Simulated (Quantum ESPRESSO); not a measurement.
# Carriers in BP

Aim: where do the bands of BP have their extrema, how heavy are electrons and holes, and what Seebeck coefficient follows?

Main program and level: Quantum ESPRESSO 7.5; DFT LDA, scalar-relativistic, plane waves, GBRV ultrasoft pseudopotentials.

## Step 1: The starting structure

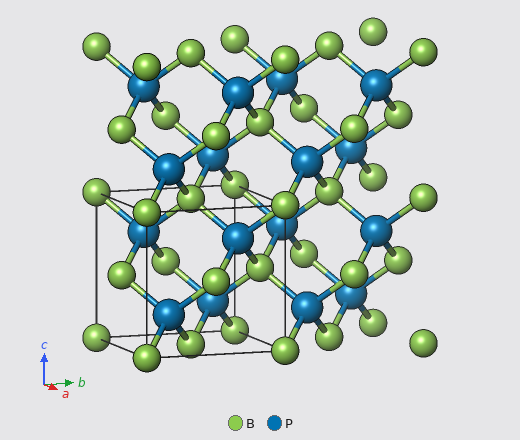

The cell as given, slightly off an axis (boron green, phosphorus blue). 1×2×2 cells are drawn. This picture shows the conventional cell, with its axes. Bonds to atoms that aren't drawn are left out. Some periodic images of atoms are drawn too.

## Step 2: A first look on a coarse mesh

A cheap first run: it tells metal from semiconductor and sets the mesh and the occupations of what follows.

Input file probe.in:

```
 &control
    calculation='scf',
    prefix='x',
    outdir='./tmp',
    pseudo_dir='./pseudo',
    tprnfor=.true.,
    tstress=.true.,
    verbosity='high',
 /
 &system
    ibrav=0,
    nat=2,
    ntyp=2,
    ecutwfc=40.0,
    ecutrho=240.0,
    occupations='smearing',
    smearing='gaussian',
    degauss=0.01,
 /
 &electrons
    conv_thr=1.0d-07,
    mixing_beta=0.7,
    electron_maxstep=100,
 /
ATOMIC_SPECIES
 B      10.8100  B.upf
 P      30.9738  P.upf
CELL_PARAMETERS angstrom
     0.000000000    2.269000000    2.269000000
     2.269000000    0.000000000    2.269000000
     2.269000000    2.269000000    0.000000000
ATOMIC_POSITIONS crystal
 B      0.000000000   0.000000000   0.000000000
 P      0.250000000   0.250000000   0.250000000
K_POINTS automatic
 6 6 6 0 0 0
```

Command:

```
OMP_NUM_THREADS=1 mpirun -n 4 pw.x -nk 4 -in probe.in > probe.out
```

Log:

```text
Program PWSCF v.7.5

     This program is part of the open-source Quantum ESPRESSO suite
     for quantum simulation of materials; please cite
         "P. Giannozzi et al., J. Phys.:Condens. Matter 21 395502 (2009);
         "P. Giannozzi et al., J. Phys.:Condens. Matter 29 465901 (2017);
         "P. Giannozzi et al., J. Chem. Phys. 152 154105 (2020);
     in publications or presentations arising from this work. More details at

     Message from routine setup:
     using ibrav=0 with symmetry is DISCOURAGED, use correct ibrav instead

     G-vector sticks info
     --------------------
     sticks:   dense  smooth     PW     G-vecs:    dense   smooth      PW
     Sum         595     409    127                 9841     5329     965

     Using Slab Decomposition

     bravais-lattice index     =            0
     lattice parameter (alat)  =       6.0638  a.u.
     unit-cell volume          =     157.6631 (a.u.)^3
     number of atoms/cell      =            2
     number of atomic types    =            2
     number of electrons       =         8.00
     number of Kohn-Sham states=            8
     kinetic-energy cutoff     =      40.0000  Ry
     charge density cutoff     =     240.0000  Ry
     scf convergence threshold =      1.0E-07
     mixing beta               =       0.7000
     number of iterations used =            8  plain     mixing
     Exchange-correlation=  SLA  PZ   NOGX NOGC
                           (   1   1   0   0   0   0   0)

     celldm(1)=   6.063849  celldm(2)=   0.000000  celldm(3)=   0.000000
     celldm(4)=   0.000000  celldm(5)=   0.000000  celldm(6)=   0.000000

     crystal axes: (cart. coord. in units of alat)
               a(1) = (   0.000000   0.707107   0.707107 )
               a(2) = (   0.707107   0.000000   0.707107 )
               a(3) = (   0.707107   0.707107   0.000000 )

     reciprocal axes: (cart. coord. in units 2 pi/alat)
               b(1) = ( -0.707107  0.707107  0.707107 )
               b(2) = (  0.707107 -0.707107  0.707107 )
               b(3) = (  0.707107  0.707107 -0.707107 )

     PseudoPot. # 1 for B  read from file:
     ./pseudo/B.upf
     Pseudo is Ultrasoft + core correction, Zval =  3.0
     Using radial grid of  781 points,  4 beta functions with:
                l(1) =   0
                l(2) =   0
                l(3) =   1
                l(4) =   1
     Q(r) pseudized with  8 coefficients,  rinner =    1.100   1.100   1.100

     PseudoPot. # 2 for P  read from file:
     ./pseudo/P.upf
     Pseudo is Ultrasoft + core correction, Zval =  5.0
     Using radial grid of  903 points,  6 beta functions with:
                l(1) =   0
                l(2) =   0
                l(3) =   1
                l(4) =   1
                l(5) =   2
                l(6) =   2
     Q(r) pseudized with  8 coefficients,  rinner =    1.300   1.300   1.300
                                                       1.300   1.300

     atomic species   valence    mass     pseudopotential
     B                 3.00    10.81000     B ( 1.00)
     P                 5.00    30.97380     P ( 1.00)

     24 Sym. Ops. (no inversion) found

                                    s                        frac. trans.

      isym =  1     identity

 cryst.   s( 1) = (     1          0          0      )
                  (     0          1          0      )
                  (     0          0          1      )

 cart.    s( 1) = (  1.0000000 -0.0000000  0.0000000 )
                  ( -0.0000000  1.0000000  0.0000000 )
                  ( -0.0000000  0.0000000  1.0000000 )

      isym =  2     180 deg rotation - cart. axis [0,0,1]

 cryst.   s( 2) = (     0          1         -1      )
                  (     1          0         -1      )
                  (     0          0         -1      )

 cart.    s( 2) = ( -1.0000000  0.0000000  0.0000000 )
                  (  0.0000000 -1.0000000  0.0000000 )
                  (  0.0000000 -0.0000000  1.0000000 )

      isym =  3     180 deg rotation - cart. axis [0,1,0]

 cryst.   s( 3) = (     0         -1          1      )
                  (     0         -1          0      )
                  (     1         -1          0      )

 cart.    s( 3) = ( -1.0000000 -0.0000000 -0.0000000 )
                  (  0.0000000  1.0000000 -0.0000000 )
                  (  0.0000000  0.0000000 -1.0000000 )

      isym =  4     180 deg rotation - cart. axis [1,0,0]

 cryst.   s( 4) = (    -1          0          0      )
                  (    -1          0          1      )
                  (    -1          1          0      )

 cart.    s( 4) = (  1.0000000  0.0000000 -0.0000000 )
                  ( -0.0000000 -1.0000000 -0.0000000 )
                  ( -0.0000000 -0.0000000 -1.0000000 )

      isym =  5     120 deg rotation - cart. axis [-1,-1,-1]

 cryst.   s( 5) = (     0          0          1      )
[...]
cart.    s( 5) = (  0.0000000  1.0000000 -0.0000000 )
[...]
isym =  6     120 deg rotation - cart. axis [-1,1,1]

 cryst.   s( 6) = (     1         -1          0      )
[...]
cart.    s( 6) = ( -0.0000000 -1.0000000 -0.0000000 )
[...]
isym =  7     120 deg rotation - cart. axis [1,1,-1]

 cryst.   s( 7) = (    -1          1          0      )
[...]
cart.    s( 7) = ( -0.0000000  1.0000000  0.0000000 )
[...]
isym =  8     120 deg rotation - cart. axis [1,-1,1]

 cryst.   s( 8) = (     0          0         -1      )
[...]
cart.    s( 8) = (  0.0000000 -1.0000000  0.0000000 )
[...]
isym =  9     120 deg rotation - cart. axis [1,1,1]

 cryst.   s( 9) = (     0          1          0      )
[...]
cart.    s( 9) = ( -0.0000000  0.0000000  1.0000000 )
[...]
isym = 10     120 deg rotation - cart. axis [-1,1,-1]

 cryst.   s(10) = (    -1          0          1      )
[...]
cart.    s(10) = (  0.0000000 -0.0000000  1.0000000 )
[...]
isym = 11     120 deg rotation - cart. axis [1,-1,-1]

 cryst.   s(11) = (     1          0         -1      )
[...]
cart.    s(11) = (  0.0000000  0.0000000 -1.0000000 )
[...]
isym = 12     120 deg rotation - cart. axis [-1,-1,1]

 cryst.   s(12) = (     0         -1          0      )
[...]
cart.    s(12) = ( -0.0000000 -0.0000000 -1.0000000 )
[...]
isym = 13     inv. 180 deg rotation - cart. axis [1,1,0]

[...]
occupation numbers
     1.0000   1.0000   1.0000   1.0000   0.0000   0.0000   0.0000   0.0000

          k = 0.1179 0.1179-0.1179 (   661 PWs)   bands (ev):

    -5.8858   6.1980   8.3570   8.3570  12.9976  13.2886  13.2886  17.6234

     occupation numbers
     1.0000   1.0000   1.0000   1.0000   0.0000   0.0000   0.0000   0.0000

          k = 0.2357 0.2357-0.2357 (   658 PWs)   bands (ev):

    -4.4688   2.3114   7.5577   7.5577  12.8916  13.8306  13.8306  18.9492

     occupation numbers
     1.0000   1.0000   1.0000   1.0000   0.0000   0.0000   0.0000   0.0000

          k =-0.3536-0.3536 0.3536 (   652 PWs)   bands (ev):

    -3.0526   0.0039   7.2700   7.2700  12.7833  13.6831  13.6831  18.9402

     occupation numbers
     1.0000   1.0000   1.0000   1.0000   0.0000   0.0000   0.0000   0.0000

          k = 0.2357 0.0000-0.0000 (   673 PWs)   bands (ev):

    -5.7191   7.1163   7.2900   7.2900  11.4076  14.8277  14.8277  15.8414

     occupation numbers
     1.0000   1.0000   1.0000   1.0000   0.0000   0.0000   0.0000   0.0000

          k = 0.3536 0.1179-0.1179 (   675 PWs)   bands (ev):

    -4.5967   3.7332   6.4950   6.5085  11.9035  15.1423  15.5856  15.8937

     occupation numbers
     1.0000   1.0000   1.0000   1.0000   0.0000   0.0000   0.0000   0.0000

          k =-0.2357-0.4714 0.4714 (   678 PWs)   bands (ev):

    -2.9056   0.7096   5.4531   6.4487  12.2461  15.3216  15.4101  17.8436

     occupation numbers
     1.0000   1.0000   1.0000   1.0000   0.0000   0.0000   0.0000   0.0000

          k =-0.1179-0.3536 0.3536 (   672 PWs)   bands (ev):

    -3.4570   1.5530   5.0009   7.1332  12.9066  14.7752  15.2572  18.7465

     occupation numbers
     1.0000   1.0000   1.0000   1.0000   0.0000   0.0000   0.0000   0.0000

          k = 0.0000-0.2357 0.2357 (   662 PWs)   bands (ev):

[...]
occupation numbers
[...]
k = 0.4714 0.0000-0.0000 (   680 PWs)   bands (ev):

[...]
occupation numbers
[...]
k =-0.1179-0.5893 0.5893 (   674 PWs)   bands (ev):

[...]
occupation numbers
[...]
k =-0.0000-0.4714 0.4714 (   680 PWs)   bands (ev):

[...]
occupation numbers
[...]
k =-0.7071 0.0000 0.0000 (   692 PWs)   bands (ev):

    -1.5565   0.5308   4.9101   4.9101  10.3173  10.5575  20.9677  20.9677

     occupation numbers
     1.0000   1.0000   1.0000   1.0000   0.0000   0.0000   0.0000   0.0000

          k =-0.2357-0.4714 0.7071 (   670 PWs)   bands (ev):

    -3.2491   2.5532   4.0115   5.7545  12.9587  14.4448  15.4571  18.4259

     occupation numbers
     1.0000   1.0000   1.0000   1.0000   0.0000   0.0000   0.0000   0.0000

          k =-0.1179-0.3536 0.5893 (   682 PWs)   bands (ev):

    -1.9481   0.9628   3.5255   5.0361  13.4364  14.6734  17.5142  18.0903

     occupation numbers
     1.0000   1.0000   1.0000   1.0000   0.0000   0.0000   0.0000   0.0000

          k =-0.7071 0.2357 0.0000 (   682 PWs)   bands (ev):

    -1.3521   0.9053   3.7085   3.8226  12.7927  13.3628  18.0653  18.6766

     occupation numbers
     1.0000   1.0000   1.0000   1.0000   0.0000   0.0000   0.0000   0.0000

     the Fermi energy is     9.6417 ev

!    total energy              =     -22.00833858 Ry
     estimated scf accuracy    <          5.8E-09 Ry
     smearing contrib. (-TS)   =      -0.00000000 Ry
     internal energy E=F+TS    =     -22.00833858 Ry

     The total energy is F=E-TS. E is the sum of the following terms:
     one-electron contribution =       6.69659575 Ry
     hartree contribution      =       1.26204259 Ry
     xc contribution           =      -8.98373737 Ry
     ewald contribution        =     -20.98323955 Ry

     convergence has been achieved in   6 iterations

     Forces acting on atoms (cartesian axes, Ry/au):

     atom    1 type  1   force =     0.00000000    0.00000000    0.00000000
     atom    2 type  2   force =     0.00000000   -0.00000000    0.00000000
     The non-local contrib.  to forces
     atom    1 type  1   force =    -0.00000000   -0.00000000   -0.00000000
     atom    2 type  2   force =     0.00000000    0.00000000   -0.00000000
     The ionic contribution  to forces
     atom    1 type  1   force =    -0.00000000    0.00000000    0.00000000
     atom    2 type  2   force =    -0.00000000    0.00000000   -0.00000000
     The local contribution  to forces
     atom    1 type  1   force =    -0.00000000   -0.00000000   -0.00000000
     atom    2 type  2   force =     0.00000000    0.00000000    0.00000000
     The core correction contribution to forces
     atom    1 type  1   force =    -0.00000000   -0.00000000   -0.00000000
     atom    2 type  2   force =    -0.00000000   -0.00000000   -0.00000000
     The Hubbard contrib.    to forces
     atom    1 type  1   force =     0.00000000    0.00000000    0.00000000
     atom    2 type  2   force =     0.00000000    0.00000000    0.00000000
     The SCF correction term to forces
     atom    1 type  1   force =    -0.00000000    0.00000000    0.00000000
     atom    2 type  2   force =     0.00000000   -0.00000000   -0.00000000

     Total force =     0.000000     Total SCF correction =     0.000000

     Computing stress (Cartesian axis) and pressure

          total   stress  (Ry/bohr**3)                   (kbar)     P=      -48.05
  -0.00032667   0.00000000  -0.00000000          -48.05        0.00       -0.00
   0.00000000  -0.00032667   0.00000000            0.00      -48.05        0.00
  -0.00000000   0.00000000  -0.00032667           -0.00        0.00      -48.05

     kinetic stress (kbar)   5532.61     -0.00     -0.00
                               -0.00   5532.61     -0.00
                               -0.00     -0.00   5532.61

     local   stress (kbar)   -876.60      0.00      0.00
                                0.00   -876.60      0.00
                                0.00      0.00   -876.60

     nonloc. stress (kbar)   3395.95     -0.00     -0.00
                                0.00   3395.95      0.00
                               -0.00      0.00   3395.95

     hartree stress (kbar)    392.51     -0.00     -0.00
                               -0.00    392.51     -0.00
                               -0.00     -0.00    392.51

     exc-cor stress (kbar)   1180.57      0.00      0.00
                                0.00   1180.57      0.00
                                0.00      0.00   1180.57

     corecor stress (kbar)  -3147.07      0.00      0.00
                                0.00  -3147.07     -0.00
                                0.00     -0.00  -3147.07

     ewald   stress (kbar)  -6526.03      0.00      0.00
                                0.00  -6526.03      0.00
                                0.00      0.00  -6526.03

     hubbard stress (kbar)      0.00      0.00      0.00
                                0.00      0.00      0.00
                                0.00      0.00      0.00

     DFT-D   stress (kbar)      0.00      0.00      0.00
[...]
XDM     stress (kbar)      0.00      0.00      0.00
[...]
dft-nl  stress (kbar)      0.00      0.00      0.00
                                0.00      0.00      0.00
                                0.00      0.00      0.00

     TS-vdW  stress (kbar)      0.00      0.00      0.00
                                0.00      0.00      0.00
                                0.00      0.00      0.00

     MDB     stress (kbar)      0.00      0.00      0.00
                                0.00      0.00      0.00
                                0.00      0.00      0.00

     3D-RISM stress (kbar)      0.00      0.00      0.00
                                0.00      0.00      0.00
                                0.00      0.00      0.00

     Writing all to output data dir ./tmp/x.save/ :
     XML data file, charge density, pseudopotentials, collected wavefunctions

   JOB DONE.
```

It took 1.2 s on 4 MPI ranks of Arm Neoverse V2, shared host; peak memory 0.08 GiB.

A gap read on the k-mesh alone can miss the band edges.

This step gave:

```yaml
free_energy: -299.4387 eV
energy_per_atom: -149.7194 eV
volume_per_atom: 11.68 Å³
pressure: -4.805 GPa
gap_on_the_ground_state_mesh: 1.298 eV
```

The cell starts stretched (-4.8 GPa), and the mesh shows a gap of 1.30 eV.

(Continued in part 2 of 5.)

[Launcher and loader lines and one remark on files are left out of these logs.]

[Logs are printed without paths, hosts, clocks, repeated set-up lines and the standing remarks that a program may print on its own settings, such as how far it seeks lower states.]

[Hosts, paths, dates, database ids (printed as entryN), source tags and the programs' standing remarks are cut or masked in the printed files.]
